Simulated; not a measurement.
**Al3Ru2: properties at the relaxed cell**

Aim: for Al3Ru2, fit an equation of state.

Computed with an electronic-structure code (DFT PBE, scalar-relativistic, plane waves, PAW, unless a step's input says otherwise).

1 further run of the same task is left out (set aside as unsound or not needed).

### 1 The system as given

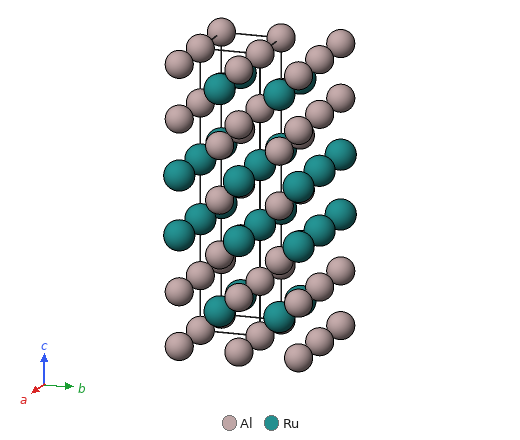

The starting structure, seen slightly off an axis (aluminium light grey, ruthenium teal). 2×2×1 cells are drawn. Atoms on the faces are drawn again on the opposite ones. The cell drawn here is the conventional one.

Coordinates:

```
CELL_PARAMETERS angstrom
-1.55078 1.55078 7.17979
1.55078 -1.55078 7.17979
1.55078 1.55078 -7.17979
ATOMIC_POSITIONS crystal
Al 0.00000 0.00000 0.00000
Al 0.80611 0.80611 0.00000
Al 0.19389 0.19389 0.00000
Ru 0.60599 0.60599 0.00000
Ru 0.39401 0.39401 0.00000
```

It goes back to an entry of the Materials Project, which need not be the stable form.

This cell was relaxed beforehand with the same method: volume 13.81 Å³/atom, gap on the mesh none (metal).

### 2 Point at V/V0 = 0.97

Input file input.yaml:

```yaml
crystal:
  lattice:
    - [-1.535115929, 1.535115929, 7.1072602718]
    - [1.535115929, -1.535115929, 7.1072602718]
    - [1.535115929, 1.535115929, -7.1072602718]
  atoms:
    - { symbol: Al, position: [0.0, 0.0, 0.0] }
    - { symbol: Al, position: [0.8061064483, 0.8061064483, 0.0] }
    - { symbol: Al, position: [0.1938935517, 0.1938935517, 0.0] }
    - { symbol: Ru, position: [0.6059854246, 0.6059854246, 0.0] }
    - { symbol: Ru, position: [0.3940145754, 0.3940145754, 0.0] }
basis:
  ecutwfc: 420
kpoints:
  mp_grid: { grid: [16, 16, 16] }
hamiltonian:
  xc: pbe
scf:
  occupations: { method: gaussian, width: 0.1 }
output:
  forces: true
  stress: true
  eigenvalues: true
relax:
  adjacent_minimum: "off"
  f_tol: 0.01
  max_steps: 30
  cell: { stress_tol: 0.1, fix: [volume] }
```

The run is started by

```console
dft run input.yaml --threads 1 --pin off --max-ram 2560MiB --backend cpu --events-out ev --progress --plain --runs-dir out
```

The log of the run:

```text
Warning: RAYON_NUM_THREADS=1 ignored (pool sized by the plan → 1); use --threads N
basis.fft_grid_basis auto: the FFT boxes are laid along the combinations [[1, 0, 1], [0, 1, 1], [0, 0, 1]] of the cell's own vectors, 3.070, 3.070 and 7.431 Å long. The dense box has 24×24×50 points. Along the cell's own vectors, as sized, it would have 50×50×50, 4.34 times as many. Of the 16 symmetry operations that the crystal satisfies within crystal.symmetry.tolerance (time reversal apart; of a slab, those that keep its plane) the dense box along the cell's own vectors carries 16, and the one as laid loses 12 of those. basis.fft_grid_basis: typed keeps the cell's own vectors: state it where this run's energies or levels are differenced outside the engine with another run's, or held beside a run that keeps those vectors.
Engine: dft, aarch64-unknown-linux-gnu
Pseudopotentials: kind: paw
Pseudopotential: Al, paw, valence charge 3, recommended cutoff 420 eV (normal), Al.paw
Pseudopotential: Ru, paw, valence charge 16, recommended cutoff 420 eV (normal), Ru.paw
Functional definition: PBE
  parameter kappa = 0.804
  parameter beta = 0.06672455060314922
  exchange = pbe_x(kappa = kappa, mu = beta*pi^2/3)
  correlation = pbe_c(beta = beta)
Crystal: 5 atoms, lattice volume = 66.995 Å³
Basis set: ecut = 420 eV, 1315 PW (Γ), FFT grids on a1+a3, a2+a3, a3, exchange–correlation on 48×48×100 points (8 copies of the dense FFT grid, shifted against one another)
Bands: 26, of which v1, the nominal top of the filled ones, is band 21 counted from 1 (20 counted from 0)
Symmetry: 16 space group operations
Space group: I4/mmm (ITA 139), of the structure as read, at distance tolerance 4.1e-5 Å
k-points: 349 of 4096
Non-local potential: Al, projectors of the file, l = 0: 2, l = 1: 2, l = 2: 1
Non-local potential: Ru, projectors of the file, l = 0: 3, l = 1: 2, l = 2: 2, l = 3: 1
PAW form: soft (Blöchl's): semilocal exchange-correlation on the pseudo side does not see the compensation charge
PAW one-centre angular grid: Al, 110 points (default); XC on 64 Gauss nodes
PAW one-centre angular grid: Ru, 590 points (default); XC on 64 Gauss nodes
Initial density: superposition of atomic densities (neutral atoms: chi_scale 0, normalization atom), corrected by the library's trained network
Initial wavefunctions: pseudopotential atomic-orbital guess
Functional: x = pbe(κ = 0.804, μ = 0.2195149727645171), c = pbe(β = 0.06672455060314922)
SCF iter   1: F=—  HF=-13373.253907 eV  |F-HF|=—  |Δ(HF+E_count)|=         —  Δρ=4.08e-3  dr2=2.75e-2  ethr=1.77e-3  ⟨swp⟩=6.4  Hψ=42251  notcnv=0
preconditioner: auto → Kerker (q_TF=auto, 2.514 Å⁻¹)  [metal: Δε(μ)=0.003 eV  Ē_g=6.671 eV  σ=0.100 eV  W_gap=0.02  n_scr=20 (ndim 8)  ℏωp=22.7 eV  f_vac=0.000  D(μ)=1.19/eV (n_scr^D=4)]
SCF iter   2: F=—  HF=-13373.250581 eV  |F-HF|=—  |Δ(HF+E_count)|=   3.33e-3  Δρ=2.24e-3  dr2=1.07e-2  ethr=6.71e-5  ⟨swp⟩=1.0  Hψ=11866  notcnv=0
SCF iter   3: F=—  HF=-13373.248669 eV  |F-HF|=—  |Δ(HF+E_count)|=   1.91e-3  Δρ=4.11e-4  dr2=2.65e-4  ethr=2.61e-5  ⟨swp⟩=2.0  Hψ=11975  notcnv=0
SCF iter   4: F=—  HF=-13373.248613 eV  |F-HF|=—  |Δ(HF+E_count)|=   5.60e-5  Δρ=1.37e-4  dr2=2.04e-5  ethr=6.47e-7  ⟨swp⟩=2.1  Hψ=13996  notcnv=0
SCF iter   5: F=—  HF=-13373.248567 eV  |F-HF|=—  |Δ(HF+E_count)|=   4.52e-5  Δρ=3.66e-5  dr2=1.44e-6  ethr=4.98e-8  ⟨swp⟩=2.1  Hψ=13793  notcnv=0
SCF iter   6: F=-13373.248567 eV  HF=-13373.248567 eV  |F-HF|=9.54e-9  |Δ(HF+E_count)|=   3.58e-7  Δρ=9.47e-6  dr2=2.83e-8  ethr=2.44e-10  ⟨swp⟩=6.9  Hψ=45329  notcnv=0
SCF 1 converged in 6 iterations: F = -13373.248567 eV  dr2 = 2.83e-8
relax step   1: F+E_penalty+E_count = -13373.24856700 eV  Δ(F+E_penalty+E_count) = +0.000e0 eV  max|allowed force component| = 1.365e-1 eV/Å  Δτ_max = 0.0000 Å  P = +5.999 GPa  Ω = 66.995 Å³  fix = [volume]  reactions: volume +5.999 GPa  (6 SCF iters, dr2 threshold 1.00e-7 eV, accepted)
Initial density: handed on by an earlier stage of this run
Initial wavefunctions: those handed on with the density
iter 1 solved again at ethr=1.77e-6 eV; its pass at ethr=3.10e-3 eV (dr2=7.27e-4 eV) is discarded
SCF iter   1: F=—  HF=-13373.249985 eV  |F-HF|=—  |Δ(HF+E_count)|=         —  Δρ=5.79e-4  dr2=7.34e-4  ethr=1.77e-6  ⟨swp⟩=1.1  Hψ=36498  notcnv=0
preconditioner: auto → Kerker (q_TF=auto, 2.514 Å⁻¹)  [metal: Δε(μ)=0.012 eV  Ē_g=6.662 eV  σ=0.100 eV  W_gap=0.07  n_scr=20 (ndim 8)  ℏωp=22.7 eV  f_vac=0.000  D(μ)=1.24/eV (n_scr^D=4)]
SCF iter   2: F=—  HF=-13373.249912 eV  |F-HF|=—  |Δ(HF+E_count)|=   7.37e-5  Δρ=3.17e-4  dr2=2.70e-4  ethr=1.77e-6  ⟨swp⟩=1.0  Hψ=9074  notcnv=0
SCF iter   3: F=—  HF=-13373.249809 eV  |F-HF|=—  |Δ(HF+E_count)|=   1.03e-4  Δρ=5.67e-5  dr2=8.01e-6  ethr=6.59e-7  ⟨swp⟩=1.8  Hψ=10609  notcnv=0
iter 4 did not close the SCF: its close was put off for the readings that it lacked (scf_convergence_deferred on its scf_iter line)
SCF iter   4: F=-13373.249807 eV  HF=-13373.249807 eV  |F-HF|=7.75e-8  |Δ(HF+E_count)|=   1.67e-6  Δρ=1.27e-5  dr2=1.25e-7  ethr=1.95e-8  ⟨swp⟩=2.2  Hψ=12917  notcnv=0
iter 5 did not close the SCF: its close was put off for the readings that it lacked (scf_convergence_deferred on its scf_iter line)
SCF iter   5: F=-13373.249807 eV  HF=-13373.249807 eV  |F-HF|=7.73e-9  |Δ(HF+E_count)|=   2.19e-8  Δρ=2.52e-6  dr2=9.79e-9  ethr=3.06e-10  ⟨swp⟩=2.4  Hψ=13693  notcnv=0
SCF iter   6: F=-13373.249807 eV  HF=-13373.249807 eV  |F-HF|=4.51e-10  |Δ(HF+E_count)|=   2.00e-9  Δρ=8.77e-7  dr2=6.29e-10  ethr=2.39e-11  ⟨swp⟩=1.4  Hψ=26603  notcnv=0
SCF 2 converged in 6 iterations: F = -13373.249807 eV  dr2 = 6.29e-10
relax step   2: F+E_penalty+E_count = -13373.24980704 eV  Δ(F+E_penalty+E_count) = -1.240e-3 eV  max|allowed force component| = 1.878e-2 eV/Å  Δτ_max = 0.0073 Å  P = +5.835 GPa  Ω = 66.995 Å³  energy of the carried Pulay correction = +5.093e-17 eV  fix = [volume]  reactions: volume +5.835 GPa  (6 SCF iters, dr2 threshold 5.00e-7 eV, accepted)
iter 1 solved again at ethr=9.48e-7 eV; its pass at ethr=3.10e-3 eV (dr2=3.89e-4 eV) is discarded
SCF iter   1: F=—  HF=-13373.250046 eV  |F-HF|=—  |Δ(HF+E_count)|=         —  Δρ=3.93e-4  dr2=4.06e-4  ethr=9.48e-7  ⟨swp⟩=2.0  Hψ=43310  notcnv=0
preconditioner: auto → Kerker (q_TF=auto, 2.514 Å⁻¹)  [metal: Δε(μ)=0.013 eV  Ē_g=6.662 eV  σ=0.100 eV  W_gap=0.07  n_scr=20 (ndim 8)  ℏωp=22.7 eV  f_vac=0.000  D(μ)=1.23/eV (n_scr^D=4)]
SCF iter   2: F=—  HF=-13373.250010 eV  |F-HF|=—  |Δ(HF+E_count)|=   3.55e-5  Δρ=2.15e-4  dr2=1.53e-4  ethr=9.48e-7  ⟨swp⟩=1.0  Hψ=9074  notcnv=0
SCF iter   3: F=—  HF=-13373.249985 eV  |F-HF|=—  |Δ(HF+E_count)|=   2.57e-5  Δρ=4.36e-5  dr2=7.10e-6  ethr=3.73e-7  ⟨swp⟩=1.2  Hψ=9168  notcnv=0
SCF iter   4: F=—  HF=-13373.249923 eV  |F-HF|=—  |Δ(HF+E_count)|=   6.15e-5  Δρ=1.78e-5  dr2=5.57e-7  ethr=1.73e-8  ⟨swp⟩=1.5  Hψ=9602  notcnv=0
iter 5 did not close the SCF: its close was put off for the readings that it lacked (scf_convergence_deferred on its scf_iter line)
SCF iter   5: F=-13373.249923 eV  HF=-13373.249923 eV  |F-HF|=3.13e-8  |Δ(HF+E_count)|=   1.27e-7  Δρ=5.93e-6  dr2=4.18e-8  ethr=1.36e-9  ⟨swp⟩=2.0  Hψ=16155  notcnv=0
SCF iter   6: F=-13373.249923 eV  HF=-13373.249923 eV  |F-HF|=6.18e-10  |Δ(HF+E_count)|=   9.83e-9  Δρ=1.16e-6  dr2=9.52e-10  ethr=1.02e-10  ⟨swp⟩=2.0  Hψ=27833  notcnv=0
SCF 3 converged in 6 iterations: F = -13373.249923 eV  dr2 = 9.52e-10
relax step   3: F+E_penalty+E_count = -13373.24992306 eV  Δ(F+E_penalty+E_count) = -1.160e-4 eV  max|allowed force component| = 3.755e-3 eV/Å  Δτ_max = 0.0024 Å  P = +5.795 GPa  Ω = 66.995 Å³  energy of the carried Pulay correction = +1.019e-17 eV  fix = [volume]  reactions: volume +5.795 GPa  (6 SCF iters, dr2 threshold 9.91e-8 eV, accepted)
Initial wavefunctions: pseudopotential atomic-orbital guess (no wavefunctions were taken with the density)
iter 1 solved again at ethr=1.15e-7 eV; its pass at ethr=3.10e-3 eV (dr2=4.70e-5 eV) is discarded
SCF iter   1: F=—  HF=-13373.249980 eV  |F-HF|=—  |Δ(HF+E_count)|=         —  Δρ=4.47e-6  dr2=8.59e-9  ethr=1.15e-7  ⟨swp⟩=3.0  Hψ=63477  notcnv=0
eigensolver tolerance schedule: the retry pair's looser diagonalisation over-reported the residual by 5465.33 of it (diagonalisation noise at 0.25 of the residual, at the tolerance the schedule requests for it); recorded, not acted on — ethr = c·dr2/N_el stays at c = 1.0e-1
preconditioner: auto → Kerker (q_TF=auto, 2.514 Å⁻¹)  [metal: Δε(μ)=0.014 eV  Ē_g=6.663 eV  σ=0.100 eV  W_gap=0.08  n_scr=20 (ndim 8)  ℏωp=22.7 eV  f_vac=0.000  D(μ)=1.22/eV (n_scr^D=4)]
SCF iter   2: F=—  HF=-13373.249921 eV  |F-HF|=—  |Δ(HF+E_count)|=   5.93e-5  Δρ=2.52e-6  dr2=1.28e-9  ethr=2.10e-11  ⟨swp⟩=2.9  Hψ=18901  notcnv=0
SCF iter   3: F=—  HF=-13373.249921 eV  |F-HF|=—  |Δ(HF+E_count)|=  6.55e-10  Δρ=1.23e-6  dr2=4.36e-10  ethr=3.12e-12  ⟨swp⟩=1.1  Hψ=9101  notcnv=0
iter 4 did not close the SCF: its close was put off for the readings that it lacked (scf_convergence_deferred on its scf_iter line)
SCF iter   4: F=-13373.249921 eV  HF=-13373.249921 eV  |F-HF|=2.91e-11  |Δ(HF+E_count)|=  2.11e-10  Δρ=2.05e-7  dr2=4.27e-11  ethr=1.06e-12  ⟨swp⟩=2.9  Hψ=14769  notcnv=0
iter 5 did not close the SCF: its close was put off for the readings that it lacked (scf_convergence_deferred on its scf_iter line)
SCF iter   5: F=-13373.249921 eV  HF=-13373.249921 eV  |F-HF|=1.82e-12  |Δ(HF+E_count)|=  9.09e-12  Δρ=6.06e-8  dr2=5.04e-12  ethr=1.00e-12  ⟨swp⟩=1.0  Hψ=9074  notcnv=0
iter 6 did not close the SCF: its close was put off for the readings that it lacked (scf_convergence_deferred on its scf_iter line)
SCF iter   6: F=-13373.249921 eV  HF=-13373.249921 eV  |F-HF|=3.64e-12  |Δ(HF+E_count)|=  5.46e-12  Δρ=3.06e-8  dr2=1.64e-12  ethr=1.00e-12  ⟨swp⟩=1.0  Hψ=9074  notcnv=0
iter 7 did not close the SCF: its close was put off for the readings that it lacked (scf_convergence_deferred on its scf_iter line)
SCF iter   7: F=-13373.249921 eV  HF=-13373.249921 eV  |F-HF|=5.46e-12  |Δ(HF+E_count)|=  7.28e-12  Δρ=1.78e-8  dr2=4.47e-13  ethr=1.00e-12  ⟨swp⟩=1.0  Hψ=9074  notcnv=0
SCF iter   8: F=-13373.249921 eV  HF=-13373.249921 eV  |F-HF|=1.82e-12  |Δ(HF+E_count)|=  7.28e-12  Δρ=9.24e-9  dr2=1.16e-13  ethr=1.00e-12  ⟨swp⟩=1.8  Hψ=19995  notcnv=0
SCF 4 converged in 8 iterations: F = -13373.249921 eV  dr2 = 1.16e-13
relax step   4: F+E_penalty+E_count = -13373.24992071 eV  Δ(F+E_penalty+E_count) = +2.352e-6 eV  max|allowed force component| = 3.758e-3 eV/Å  Δτ_max = 0.0000 Å  P = +5.794 GPa  Ω = 66.995 Å³  fix = [volume]  reactions: volume +5.794 GPa  stress off target by 6.18e-2 GPa on what of the cell is left free  SCF on the basis re-selected at this cell (its energy is not comparable with the rows above)  (8 SCF iters)
basis re-selected at this cell: Δ(F+E_penalty+E_count) = +2.352e-6 eV, ΔP = -0.001 GPa vs the last step (what re-selecting the basis moved, of the pressure what is left beyond the Pulay correction that the steps carried, after the strain that the cell walked since its last selection, with what the two solves' SCF thresholds leave and, on support functions, any second-order correction that the steps lacked; it is no measure of the basis error at this ecutwfc). This SCF's stress stands 6.18e-2 GPa from its target on what of the cell is left free (relax.cell.stress_tol is 1.00e-1 GPa) and its largest allowed force component is 3.76e-3 eV/Å (relax.f_tol is 1.00e-2 eV/Å): within both
SCF converged after 8 iterations
Free energy (F): -13373.249921 eV
Harris-Foulkes:  -13373.249921 eV  (|F-HF|=1.82e-12)
Internal energy: -13373.243819 eV  (E = F + TS)
E sigma→0 (E₀):  -13373.246870 eV
Entropy (-TS):   -0.006102 eV (-1.220 meV/atom)
Fermi energy:    14.934857 eV
--- Per-component energies (eV) ---
  E_band       = -258.641254
  E_kinetic    = 1113.400401
  E_local      = -4058.290517  (includes V_loc(G=0)·N_el)
  E_nonlocal   = 719.214611
  E_hartree    = 1498.861363
  E_xc         = -506.224956
  E_vxc        = -573.105857  (∫ρ·V_xc dr)
  E_paw        = -8326.055188  (= ΣΔE_a)
  E_vpaw       = -457.582276  (= ΣTr[D̂ρ^β])
  E_aug_tail   = -0.000349  (compensation charges beyond the density's cutoff)
  E_ewald      = -3814.149185
  E_smearing   = -0.006102  (= −TS)
  E_closure    = 0.000000  (closes the sum)
  Σ components = -13373.249921   (vs F -13373.249921, Δ=0.00e0)
--- Forces (eV/Å), atoms counted from 1 ---
  atom   1  Al     0.00000000    -0.00000000     0.00000000
  atom   2  Al    -0.00000000    -0.00000000    -0.00161053
  atom   3  Al     0.00000000     0.00000000     0.00161053
  atom   4  Ru    -0.00000000     0.00000000     0.00375815
  atom   5  Ru     0.00000000     0.00000000    -0.00375815
  max |Σ_I F_I| component: 5.20e-18 eV/Å
--- Stress (GPa, compression-positive) ---
        5.763531       0.000000       0.000000
        0.000000       5.763531      -0.000000
        0.000000      -0.000000       5.856165
  P = ⅓ Tr σ = 5.7944 GPa (57.944 kbar)
--- Band table (eV; the first three rows and the last of 349) ---
  k-point 0: bands = ["-56.9441", "-56.9369", "-27.0171", "-26.9484", "-26.9484", "-26.9400", "-26.9400", "-26.9180", "4.5314", "7.5085", "7.7590", "11.2170", "11.4657", "11.7322", "13.4584", "13.5333", "13.5333", "14.0517", "14.0517", "14.6886", "14.8314", "18.3942", "19.7020", "20.3350", "20.3350", "20.9501"]
  k-point 1: bands = ["-56.9433", "-56.9361", "-27.0157", "-26.9542", "-26.9538", "-26.9457", "-26.9453", "-26.9169", "4.6645", "7.5891", "7.9049", "11.2695", "11.5149", "11.7682", "13.4111", "13.4117", "13.5799", "13.9394", "13.9993", "14.5056", "14.6732", "18.5603", "19.4935", "19.7670", "19.9866", "20.7095"]
  k-point 2: bands = ["-56.9409", "-56.9337", "-27.0117", "-26.9707", "-26.9690", "-26.9616", "-26.9604", "-26.9137", "5.0566", "7.8233", "8.3250", "11.4184", "11.6567", "11.8500", "13.0942", "13.2881", "13.6706", "13.7007", "13.8424", "14.0116", "14.2521", "18.6270", "18.7895", "19.6326", "19.9132", "20.1635"]
  k-point 348: bands = ["-56.9441", "-56.9369", "-27.0153", "-26.9484", "-26.9484", "-26.9400", "-26.9400", "-26.9198", "4.9940", "5.8515", "9.6359", "10.8712", "11.3672", "11.8507", "13.0097", "13.3039", "13.3039", "14.4090", "14.4090", "14.7058", "14.8134", "17.3746", "19.2317", "19.2317", "20.5709", "22.1560"]
--- Relaxed structure (3 steps of the walk, 3 accepted, 1 SCFs on fresh bases) ---
  F+E_penalty+E_count = -13373.24992071 eV   max|allowed force component| = 3.758e-3 eV/Å   (the final SCF, on the basis selected at the relaxed cell)
  cell:  # Å, volume = 66.9953 Å³
    - [-1.5365079758681506, 1.5365079758681506, 7.094388021432705]
    - [1.5365079758681506, -1.5365079758681506, 7.094388021432705]
    - [1.5365079758681506, 1.5365079758681506, -7.094388021432705]
  atoms:
    - { symbol: Al, position: [-1.8305824709204022e-20, -1.8305824709204022e-20, 3.430499672499879e-37] }
    - { symbol: Al, position: [0.8054276296132684, 0.8054276296132684, 2.778583290990024e-35] }
    - { symbol: Al, position: [0.1945723703867317, 0.1945723703867317, 5.641747307010258e-36] }
    - { symbol: Ru, position: [0.6059689766129419, 0.6059689766129419, 2.1035326155742668e-35] }
    - { symbol: Ru, position: [0.3940310233870583, 0.3940310233870583, 1.2882325442953524e-35] }
```

Wall time 1.8 min (1 thread of an Arm CPU, shared host); peak memory 0.69 GiB.

Step by step:

| step | E - E(step 1) (eV/cell) | largest force component (eV/Å) | pressure (GPa) | volume (Å³) |
| --- | --- | --- | --- | --- |
| 1 | 0.0000 | 0.1365 | 6.00 | 67.00 |
| 2 | -0.0012 | 0.0188 | 5.84 | 67.00 |
| 3 | -0.0014 | 0.0038 | 5.79 | 67.00 |
| 4 | -0.0014 | 0.0038 | 5.79 | 67.00 |

Step 1 is the start. Step 4 repeats the geometry before it on a plane-wave basis chosen anew for that cell, so its energy need not be comparable with the rows above.

Lengths and angles in the start's conventional setting:

|  | before | after | change |
| --- | --- | --- | --- |
| a (Å) | 3.070 | 3.073 | +0.1 % |
| b (Å) | 3.070 | 3.073 | +0.1 % |
| c (Å) | 14.215 | 14.189 | -0.2 % |
| volume (Å³/atom) | 13.40 | 13.40 | 0.0 % |
| shortest distance (Å) | 2.505 | 2.510 | +0.2 % |
| space group (0.01 Å) | I4/mmm | I4/mmm | same |

Forces and stress were held to the start's 16 operations: a distortion of lower symmetry was not tested.

### 3 Volume × 1.03

Changes to input.yaml since step 2:

```diff
@@ -2,5 +2,5 @@
   lattice:
-    - [-1.535115929, 1.535115929, 7.1072602718]
-    - [1.535115929, -1.535115929, 7.1072602718]
-    - [1.535115929, 1.535115929, -7.1072602718]
+    - [-1.5661367297, 1.5661367297, 7.2508799819]
+    - [1.5661367297, -1.5661367297, 7.2508799819]
+    - [1.5661367297, 1.5661367297, -7.2508799819]
   atoms:
```

The run is started by

```console
dft run input.yaml --threads 1 --pin off --max-ram 2560MiB --backend cpu --events-out ev --progress --plain --runs-dir out
```

The log of the run, shortened:

```text
[...]
relax step   4: F+E_penalty+E_count = -13373.25391032 eV  Δ(F+E_penalty+E_count) = -1.739e-6 eV  max|allowed force component| = 6.581e-3 eV/Å  Δτ_max = 0.0000 Å  P = -4.892 GPa  Ω = 71.139 Å³  fix = [volume]  reactions: volume -4.892 GPa  stress off target by 2.97e-2 GPa on what of the [...]
SCF converged after 8 iterations
Free energy (F): -13373.253910 eV
[...]
E sigma→0 (E₀):  -13373.250774 eV
[...]
  atoms:
    - { symbol: Al, position: [1.7943237375743784e-20, 1.7943237375743733e-20, -6.244737648618236e-35] }
    - { symbol: Al, position: [0.8067841734466804, 0.8067841734466804, 2.0873470707227512e-35] }
    - { symbol: Al, position: [0.19321582655331945, 0.19321582655331945, 3.5789661066769287e-35] }
    - { symbol: Ru, position: [0.6060178345492232, 0.6060178345492232, -5.233670230799135e-35] }
    - { symbol: Ru, position: [0.3939821654507768, 0.3939821654507768, -5.000079374052234e-35] }
```

Run time: 2 min. Hardware: 1 thread of an Arm CPU, shared host; peak memory 0.71 GiB.

### 4 The cell scaled to 0.94 of its volume

Input file input.yaml:

```yaml
crystal:
  lattice:
    - [-1.5205015204, 1.5205015204, 7.0204827716]
    - [1.5205015204, -1.5205015204, 7.0204827716]
    - [1.5205015204, 1.5205015204, -7.0204827716]
  atoms:
    - { symbol: Al, position: [0.0, 0.0, 0.0] }
    - { symbol: Al, position: [0.8054276296, 0.8054276296, 0.0] }
    - { symbol: Al, position: [0.1945723704, 0.1945723704, 0.0] }
    - { symbol: Ru, position: [0.6059689766, 0.6059689766, 0.0] }
    - { symbol: Ru, position: [0.3940310234, 0.3940310234, 0.0] }
basis:
  ecutwfc: 420
kpoints:
  mp_grid: { grid: [16, 16, 16] }
hamiltonian:
  xc: pbe
scf:
  occupations: { method: gaussian, width: 0.1 }
output:
  forces: true
  stress: true
  eigenvalues: true
  write_density: true
  write_potential: true
  elf: true
  volumetric_format: npy
relax:
  adjacent_minimum: "off"
  f_tol: 0.01
  max_steps: 30
  cell: { stress_tol: 0.1, fix: [volume] }
```

The run is started by

```console
dft run input.yaml --threads 1 --pin off --max-ram 2560MiB --backend cpu --events-out ev --progress --plain --runs-dir out
```

The log of the run, shortened:

```text
[...]
relax step   4: F+E_penalty+E_count = -13373.13201711 eV  Δ(F+E_penalty+E_count) = +1.590e-6 eV  max|allowed force component| = 5.917e-3 eV/Å  Δτ_max = 0.0000 Å  P = +12.623 GPa  Ω = 64.923 Å³  fix = [volume]  reactions: volume +12.623 GPa  stress off target by 5.41e-2 GPa on what of the [...]
SCF converged after 8 iterations
Free energy (F): -13373.132017 eV
[...]
E sigma→0 (E₀):  -13373.129012 eV
[...]
  atoms:
    - { symbol: Al, position: [3.9380704002610156e-20, 3.9380704002609644e-20, -4.831079811321755e-34] }
    - { symbol: Al, position: [0.8048463687730839, 0.8048463687730839, 2.234047042359049e-34] }
    - { symbol: Al, position: [0.195153631226916, 0.195153631226916, 2.941640751567056e-34] }
    - { symbol: Ru, position: [0.6059157351049376, 0.6059157351049376, -4.57922202280088e-35] }
    - { symbol: Ru, position: [0.39408426489506243, 0.39408426489506243, -8.282394989053083e-35] }
```

Run time: 2.2 min. Hardware: 1 thread of an Arm CPU, shared host; peak memory 0.7 GiB.

The maps below are laid out on this run's own conventional cell (a, b, c = 3.043, 3.043, 14.026 Å).

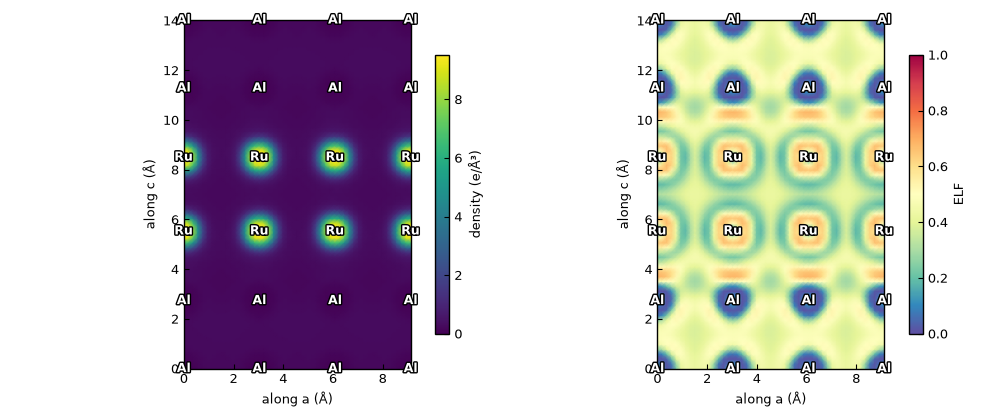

Density (left) and ELF (right) in a lattice plane of the grid's cell (edges 3.04 and 14.03 Å, at 0.000 of the third edge), which holds Al and Ru. Only atoms in the plane are labelled. Both are smooth fields of the valence electrons: close to the nuclei they are not physical.

Maxima of ELF outside the ion cores: 0.68 on the Al–Ru line, 1.0 Å from Al; 0.59 beside Al, off the lines to its neighbours, 1.1 Å from Al; 0.51 in the shell around Al, 1.1 Å from Al.

[end of part 1 of 4]
